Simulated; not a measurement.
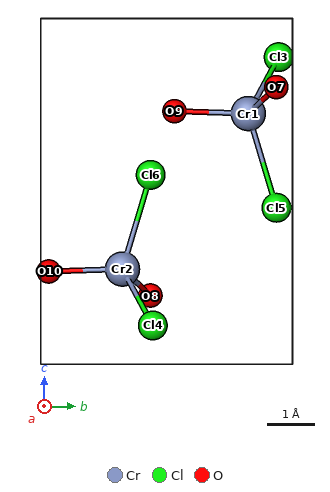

Fig. 1: The structure as given in the input (ball-and-stick view of the cell of the calculation, along the a axis; atoms are numbered from 1 in the order of the input). Near neighbours in the crystal (not all of them lie inside the picture): Cr has 2 Cl at 2.12 to 2.13 Å and 2 O at 1.59 Å; Cl has 1 Cr at 2.12 to 2.13 Å; O has 1 Cr at 1.59 Å.

## Single-point calculation of CrCl2O2 (charge −1)

System: CrCl2O2 (P2₁, 10 atoms in the cell, total charge −1).
Method: DFT PBE, scalar-relativistic, plane waves, PAW, no spin polarisation.

The structure derives from a Materials Project entry. Figures and captions count atoms from 1; the log counts them from 0 in places.

The program's output
```
Engine: dft, aarch64-unknown-linux-gnu
Pseudopotentials: kind: paw
Pseudopotential: Cr, paw, valence charge 14, recommended cutoff 420 eV (normal), Cr.paw
Pseudopotential: Cl, paw, valence charge 7, recommended cutoff 420 eV (normal), Cl.paw
Pseudopotential: O, paw, valence charge 6, recommended cutoff 420 eV (normal), O.paw
Functional definition: PBE
  parameter kappa = 0.804
  parameter beta = 0.06672455060314922
  exchange = pbe_x(kappa = kappa, mu = beta*pi^2/3)
  correlation = pbe_c(beta = beta)
Crystal: 10 atoms, lattice volume = 281.126 Å³
Basis set: ecut = 420 eV, 5475 PW (Γ), exchange–correlation on 96×80×108 points (8 copies of the dense FFT grid, shifted against one another)
Bands: 51, of which v1, the nominal top of the filled ones, is band 41 counted from 1 (40 counted from 0)
Symmetry: 2 space group operations
Space group: P21 (ITA 4), of the structure as read, at distance tolerance 6.6e-5 Å
k-points: 40 of 96 (time reversal used)
Non-local potential: Cr, projectors of the file, l = 0: 3, l = 1: 2, l = 2: 3, l = 3: 1
Non-local potential: Cl, projectors of the file, l = 0: 2, l = 1: 2, l = 2: 2
Non-local potential: O, projectors of the file, l = 0: 2, l = 1: 2, l = 2: 1
PAW form: soft (Blöchl's): semilocal exchange-correlation on the pseudo side does not see the compensation charge
PAW one-centre angular grid: Cr, 590 points (default); XC on 64 Gauss nodes
PAW one-centre angular grid: Cl, 110 points (default); XC on 64 Gauss nodes
PAW one-centre angular grid: O, 110 points (default); XC on 64 Gauss nodes
Initial density: superposition of atomic densities (neutral atoms scaled as one to the charged cell's electrons: chi_scale 0, normalization atom), corrected by the library's trained network
Initial wavefunctions: pseudopotential atomic-orbital guess
Functional: x = pbe(κ = 0.804, μ = 0.2195149727645171), c = pbe(β = 0.06672455060314922)
SCF iter   1: F=—  HF=-13346.708085 eV  |F-HF|=—  |Δ(HF+E_count)|=         —  Δρ=5.61e-2  dr2=1.27e1  ethr=1.77e-3  ⟨swp⟩=6.1  Hψ=8213  notcnv=0
preconditioner: auto → LDOS  [metal: Δε(μ)=0.003 eV  Ē_g=9.721 eV  σ=0.050 eV  W_gap=0.03  n_scr=54 (ndim 8)  ℏωp=17.9 eV  f_vac=0.317  D(μ)=23.06/eV (n_scr^D=272)  β→1.0]
SCF iter   2: F=—  HF=-13345.798112 eV  |F-HF|=—  |Δ(HF+E_count)|=   9.10e-1  Δρ=3.84e-2  dr2=2.76e0  ethr=1.77e-3  ⟨swp⟩=3.0  Hψ=4680  notcnv=0  defer=40
SCF iter   3: F=—  HF=-13345.305076 eV  |F-HF|=—  |Δ(HF+E_count)|=   4.93e-1  Δρ=2.51e-2  dr2=2.42e0  ethr=1.77e-3  ⟨swp⟩=2.0  Hψ=2259  notcnv=0  defer=40
SCF iter   4: F=—  HF=-13345.036850 eV  |F-HF|=—  |Δ(HF+E_count)|=   2.68e-1  Δρ=1.25e-2  dr2=5.60e-1  ethr=1.77e-3  ⟨swp⟩=2.0  Hψ=2455  notcnv=0  defer=40
SCF iter   5: F=—  HF=-13344.982332 eV  |F-HF|=—  |Δ(HF+E_count)|=   5.45e-2  Δρ=6.59e-3  dr2=1.71e-1  ethr=6.91e-4  ⟨swp⟩=2.0  Hψ=2541  notcnv=0  defer=40
SCF iter   6: F=—  HF=-13344.962367 eV  |F-HF|=—  |Δ(HF+E_count)|=   2.00e-2  Δρ=4.18e-3  dr2=6.55e-2  ethr=2.11e-4  ⟨swp⟩=2.3  Hψ=2688  notcnv=0  defer=40
SCF iter   7: F=—  HF=-13344.957308 eV  |F-HF|=—  |Δ(HF+E_count)|=   5.06e-3  Δρ=2.41e-3  dr2=1.99e-2  ethr=8.08e-5  ⟨swp⟩=1.8  Hψ=2764  notcnv=0  defer=40
SCF iter   8: F=—  HF=-13344.956797 eV  |F-HF|=—  |Δ(HF+E_count)|=   5.12e-4  Δρ=1.48e-3  dr2=6.27e-3  ethr=2.46e-5  ⟨swp⟩=2.0  Hψ=3132  notcnv=0  defer=40
SCF iter   9: F=—  HF=-13344.956437 eV  |F-HF|=—  |Δ(HF+E_count)|=   3.60e-4  Δρ=5.11e-4  dr2=6.35e-4  ethr=7.74e-6  ⟨swp⟩=2.0  Hψ=2987  notcnv=0  defer=40
SCF iter  10: F=—  HF=-13344.956450 eV  |F-HF|=—  |Δ(HF+E_count)|=   1.32e-5  Δρ=1.63e-4  dr2=5.43e-5  ethr=7.84e-7  ⟨swp⟩=2.0  Hψ=3235  notcnv=0  defer=40
SCF iter  11: F=—  HF=-13344.956740 eV  |F-HF|=—  |Δ(HF+E_count)|=   2.90e-4  Δρ=7.57e-5  dr2=1.65e-5  ethr=6.71e-8  ⟨swp⟩=2.5  Hψ=3704  notcnv=0  defer=40
SCF iter  12: F=—  HF=-13344.956739 eV  |F-HF|=—  |Δ(HF+E_count)|=   4.72e-7  Δρ=3.23e-5  dr2=3.36e-6  ethr=2.03e-8  ⟨swp⟩=2.4  Hψ=3100  notcnv=0  defer=40
SCF iter  13: F=—  HF=-13344.956739 eV  |F-HF|=—  |Δ(HF+E_count)|=   1.53e-7  Δρ=2.18e-5  dr2=1.82e-6  ethr=4.15e-9  ⟨swp⟩=2.0  Hψ=3017  notcnv=0  defer=40
SCF iter  14: F=—  HF=-13344.956739 eV  |F-HF|=—  |Δ(HF+E_count)|=   4.66e-8  Δρ=1.71e-5  dr2=1.09e-6  ethr=2.24e-9  ⟨swp⟩=1.0  Hψ=2001  notcnv=0  defer=40
SCF iter  15: F=—  HF=-13344.956739 eV  |F-HF|=—  |Δ(HF+E_count)|=   6.93e-8  Δρ=8.18e-6  dr2=2.84e-7  ethr=1.35e-9  ⟨swp⟩=1.0  Hψ=2000  notcnv=0  defer=40
SCF iter  16: F=-13344.956739 eV  HF=-13344.956739 eV  |F-HF|=7.10e-8  |Δ(HF+E_count)|=   4.38e-8  Δρ=4.61e-6  dr2=8.31e-8  ethr=1.23e-10  ⟨swp⟩=11.8  Hψ=7403  notcnv=0
SCF 1 converged in 16 iterations: F = -13344.956739 eV  dr2 = 8.31e-8
  greatest PAW one-centre occupation: 1.000 electrons in one spin orbital (limit 2), on the Cr atom at site 1 (counted from 0), in its partial waves of l = 0
```

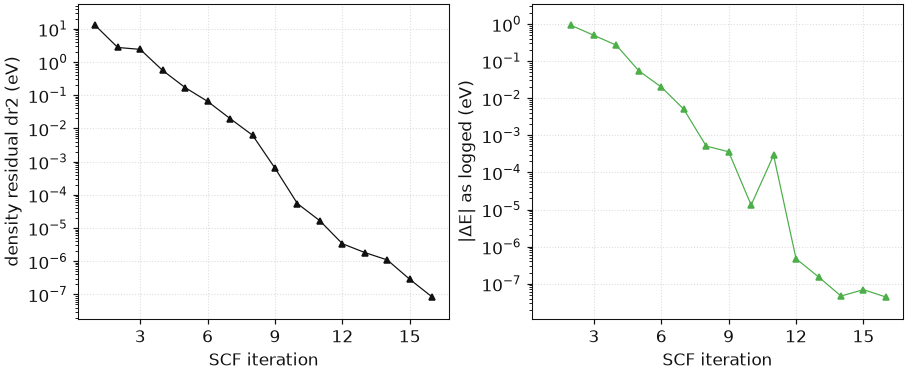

Fig. 2: Convergence of the self-consistent field: density residual dr2 and size of the energy change against the SCF iteration. The residual falls at every step.

```
SCF converged after 16 iterations
Free energy (F): -13344.956739 eV
Harris-Foulkes:  -13344.956739 eV  (|F-HF|=7.10e-8)
Internal energy: -13344.922920 eV  (E = F + TS)
E sigma→0 (E₀):  -13344.939829 eV
Entropy (-TS):   -0.033819 eV (-3.382 meV/atom)
Fermi energy:    1.315044 eV
--- Per-component energies (eV) ---
  E_band       = -1214.982157
  E_kinetic    = 2020.133763
  E_local      = -10260.153282  (includes V_loc(G=0)·N_el)
  E_nonlocal   = 462.736539
  E_hartree    = 4191.086821
  E_xc         = -1001.165642
  E_vxc        = -1217.511351  (∫ρ·V_xc dr)
  E_paw        = -5654.550318  (= ΣΔE_a)
  E_vpaw       = -602.381165  (= ΣTr[D̂ρ^β])
  E_aug_tail   = 0.010439  (compensation charges beyond the density's cutoff)
  E_ewald      = -3103.021239
  E_smearing   = -0.033819  (= −TS)
  E_closure    = 0.000000  (closes the sum)
  E_deformation_potential = -6.877471  (in the stress; not in F)
  Σ components = -13344.956739   (vs F -13344.956739, Δ=0.00e0)
--- Forces (eV/Å), atoms counted from 1 ---
  atom   1  Cr     1.15315037    -0.78113445     0.50042844
  atom   2  Cr    -1.15315037    -0.78113445    -0.50042844
  atom   3  Cl    -0.49508182     0.23692216     0.17723644
  atom   4  Cl     0.49508182     0.23692216    -0.17723644
  atom   5  Cl    -0.21737280     0.20930820    -0.44840793
  atom   6  Cl     0.21737280     0.20930820     0.44840793
  atom   7  O     -0.24139564     0.16645581    -0.10488113
  atom   8  O      0.24139564     0.16645581     0.10488113
  atom   9  O     -0.26914689     0.16847811    -0.13799592
  atom  10  O      0.26914689     0.16847811     0.13799592
  max |Σ_I F_I| component: 5.97e-5 eV/Å
--- Stress (GPa, compression-positive) ---
        0.344128       0.000000      -0.385558
        0.000000       0.056243       0.000000
       -0.385556       0.000000       1.062188
  P = ⅓ Tr σ = 0.4875 GPa (4.875 kbar)
--- Band table (eV; the first three rows and the last of 40) ---
  k-point 0: bands = ["-72.5423", "-72.5423", "-44.2616", "-44.2616", "-43.8486", "-43.8486", "-43.8053", "-43.8053", "-17.3382", "-17.2958", "-17.0006", "-16.9760", "-14.5039", "-14.4307", "-14.3104", "-14.3075", "-4.3879", "-4.3556", "-4.1937", "-4.1641", "-4.0248", "-3.9911", "-3.8993", "-3.8500", "-3.7829", "-3.7342", "-3.5057", "-3.3716", "-3.1457", "-2.9123", "-2.7807", "-2.6783", "-2.3786", "-2.3041", "-1.7632", "-1.7282", "-1.7234", "-1.5802", "-1.4354", "-1.4090", "1.2899", "1.4076", "1.7333", "1.8536", "2.2330", "2.3238", "3.2154", "3.2620", "3.6288", "3.6954", "5.2250"]
  k-point 1: bands = ["-72.5423", "-72.5423", "-44.2616", "-44.2616", "-43.8486", "-43.8486", "-43.8053", "-43.8053", "-17.3344", "-17.2997", "-16.9994", "-16.9772", "-14.4933", "-14.4299", "-14.3318", "-14.2987", "-4.3758", "-4.3456", "-4.1886", "-4.1683", "-4.0106", "-3.9703", "-3.9236", "-3.8755", "-3.7741", "-3.7428", "-3.4622", "-3.3996", "-3.1486", "-2.9282", "-2.7583", "-2.6355", "-2.4205", "-2.2764", "-1.8078", "-1.7810", "-1.6825", "-1.6270", "-1.4358", "-1.3794", "1.3148", "1.4013", "1.7420", "1.8387", "2.1838", "2.2484", "3.2325", "3.2745", "3.6405", "3.6900", "5.5179"]
  k-point 2: bands = ["-72.5423", "-72.5423", "-44.2616", "-44.2616", "-43.8486", "-43.8486", "-43.8053", "-43.8053", "-17.3293", "-17.3048", "-16.9981", "-16.9785", "-14.4791", "-14.4324", "-14.3445", "-14.2985", "-4.3577", "-4.3409", "-4.1786", "-4.1765", "-3.9900", "-3.9536", "-3.9439", "-3.8985", "-3.7759", "-3.7517", "-3.4199", "-3.4144", "-3.1539", "-2.9704", "-2.6515", "-2.6485", "-2.4690", "-2.2471", "-1.8424", "-1.8066", "-1.7288", "-1.6215", "-1.4325", "-1.3615", "1.3506", "1.3839", "1.7559", "1.8183", "2.1297", "2.1883", "3.2500", "3.2824", "3.6626", "3.6755", "6.0767"]
  k-point 39: bands = ["-72.5424", "-72.5424", "-44.2616", "-44.2616", "-43.8486", "-43.8486", "-43.8053", "-43.8053", "-17.2854", "-17.2854", "-17.0097", "-17.0097", "-14.4575", "-14.4575", "-14.3226", "-14.3226", "-4.4785", "-4.4785", "-4.3699", "-4.3699", "-4.0630", "-4.0630", "-3.9215", "-3.9215", "-3.7748", "-3.7748", "-3.4875", "-3.4875", "-3.0431", "-3.0431", "-2.4570", "-2.4570", "-2.1901", "-2.1901", "-1.8020", "-1.8020", "-1.6179", "-1.6179", "-1.3102", "-1.3102", "1.3421", "1.3421", "1.7284", "1.7284", "2.1808", "2.1808", "3.1720", "3.1720", "3.8148", "3.8148", "7.7339"]
--- Bader charges: 10 sites ---
  site symbol  charge [e]  shift [e]
     0     Cr      1.8313     0.0092
     1     Cr      1.8313     0.0092
     2     Cl     -0.4786     0.0002
     3     Cl     -0.4786     0.0002
     4     Cl     -0.4858     0.0002
     5     Cl     -0.4858     0.0002
     6      O     -0.6798     0.0048
     7      O     -0.6798     0.0048
     8      O     -0.6872     0.0048
     9      O     -0.6872     0.0048
  estimated error of the sums over rays = 6.0e-4 e
```

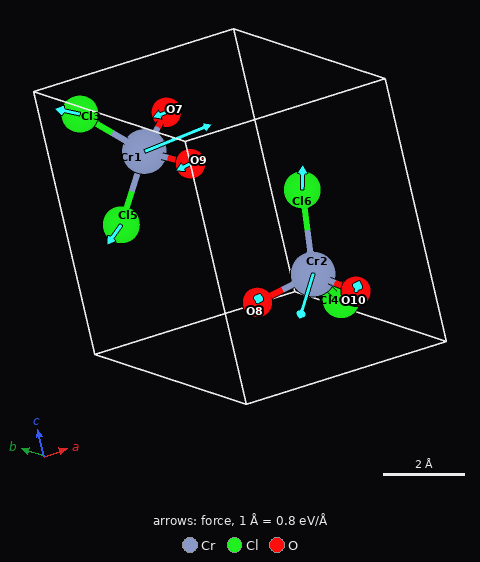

Fig. 3: Forces on the atoms as teal arrows (ball-and-stick view of the cell of the calculation, seen at an oblique angle; atoms are numbered from 1 in the order of the input). The largest act on Cr1, Cr2 (1.48 eV/Å); Cl3, Cl4 (0.58 eV/Å); Cl5, Cl6 (0.54 eV/Å). The geometry is not a stationary point of this energy.

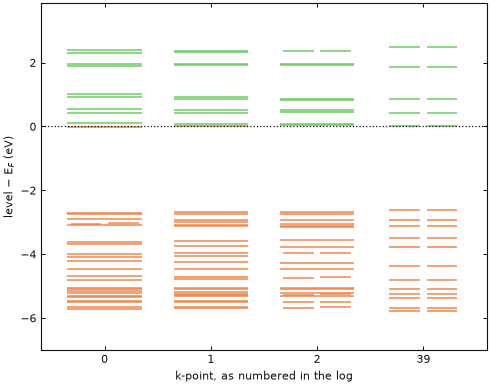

Fig. 4: Kohn–Sham levels near the Fermi level (dotted) at the few k-points that the log prints; levels within 0.02 eV of each other stand side by side. The system is metallic on the full mesh.

This output came from the following input.

Input file
```yaml
crystal:
  lattice:
    - [6.983785, 0.0, 0.0]
    - [0.0, 5.413085, 0.0]
    - [-2.137193, 0.0, 7.436441]
  atoms:
    - { symbol: Cr, position: [0.33632, 0.824162, 0.72494] }
    - { symbol: Cr, position: [0.66368, 0.324162, 0.27506] }
    - { symbol: Cl, position: [0.155121, 0.944751, 0.888144] }
    - { symbol: Cl, position: [0.844879, 0.444751, 0.111856] }
    - { symbol: Cl, position: [0.222525, 0.935997, 0.452468] }
    - { symbol: Cl, position: [0.777475, 0.435997, 0.547532] }
    - { symbol: O, position: [0.553875, 0.935354, 0.801449] }
    - { symbol: O, position: [0.446125, 0.435354, 0.198551] }
    - { symbol: O, position: [0.346718, 0.530826, 0.731854] }
    - { symbol: O, position: [0.653282, 0.030826, 0.268146] }
total_charge: -1.0
basis:
  ecutwfc: 420
  fft_grid_basis: typed
kpoints:
  mp_grid: { grid: [4, 6, 4] }
hamiltonian:
  xc: pbe
scf:
  occupations: { method: gaussian, width: 0.05 }
output:
  forces: true
  stress: true
  eigenvalues: true
  bader: true
  write_density: true
  volumetric_format: npy
```

Command:
```bash
dft run input.yaml --threads 2 --pin off --max-ram 4096MiB --backend cpu --events-out ev --progress --plain --runs-dir out
```

Summary

```tsv
quantity	value
outcome	converged
space group (tolerance 0.01 Å)	P2₁ (4)
electrons treated	81
free energy	−13344.9567 eV
Fermi energy	1.315 eV
gap on the k-point mesh	none (metallic)
pressure	0.49 GPa
largest force (length of the vector)	1.480 eV/Å
hardware	2 threads of Arm Neoverse V2, 24 GiB of memory available, shared host
wall time	82 s (CPU time 2.7 min)
peak memory	0.71 GiB
```

Notes

The run has no spin polarisation, so a magnetic state may lie lower.
